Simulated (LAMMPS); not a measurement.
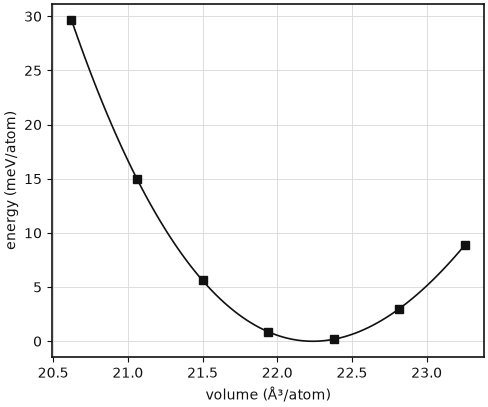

The picture above shows the energy against volume.

How it was computed, with LAMMPS 22 Jul 2025 update 4: interatomic potential or force field; energies at scaled volumes of the given cell, shape and fractions fixed unless a setting frees them, counted from the fit's minimum, third-order Birch-Murnaghan fit.

For which of these solids was it computed?
A. Cd, R-3m (No. 166)
B. SiO₂, I4_122 (No. 98)
C. Nb₃Al, Pm-3n (No. 223)

A, Cd: energy from 0.18 meV/atom to 29.66 meV/atom, V0 22.24 Å³/atom, B0 67.9 GPa. The others give: Nb₃Al, energy from 0.67 meV/atom to 35.97 meV/atom, V0 17.46 Å³/atom, B0 145 GPa; SiO₂, energy from 0.18 meV/atom to 91.12 meV/atom, V0 14.53 Å³/atom, B0 207 GPa.

For Cd, limits of the calculation: shape and atomic fractions are frozen while scaling, which makes layered, chain and framework solids too stiff.

For Nb₃Al, limits of the calculation: cross terms by mixing rule.

For SiO₂, limits of the calculation: shape and atomic fractions are frozen while scaling, which makes layered, chain and framework solids too stiff.

Timing: 3 timed runs behind this took 0.09 to 0.23 s of wall time each, on one thread of various AMD EPYC and Arm Neoverse processors. Launch command: `lmp -in in.lammps -log none -nocite`. The hosts were shared with other jobs.
